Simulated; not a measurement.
# How the atoms sit in LuCrO₄

LuCrO₄ in the tetragonal space group I4₁/amd; a = 7.002 Å and c = 6.168 Å. Cell and atoms were relaxed with r²SCAN.

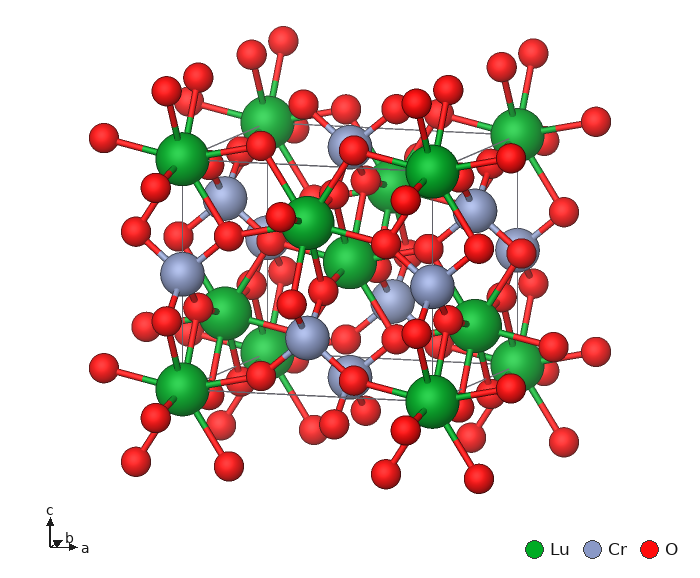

The frame is the conventional cell. Atoms beyond the cell are drawn where they complete the neighbours of those inside.

Each Lu has eight O neighbours, four at 2.25 Å and four at 2.39 Å. Each Cr has four O neighbours, 1.69 Å away, at the corners of a distorted tetrahedron. No two CrO₄ tetrahedra have an atom in common. Each O is bound to one Cr and two Lu. The bonds link all atoms into one three-dimensional net.

The conventional cell holds 4 formula units in 302.4 Å³, which makes a density of 6.39 g/cm³. The relaxed cell's volume is 0.8 % smaller than the measured one.

The run (cell relaxation, r2SCAN, spin-polarised, LuCrO4, 12 atoms, k-mesh 6×6×6, cutoff 500 eV) took 4.2 min on 4 threads of Intel Xeon Platinum 8175M at 2.50GHz (Skylake/Cascade Lake), shared host.
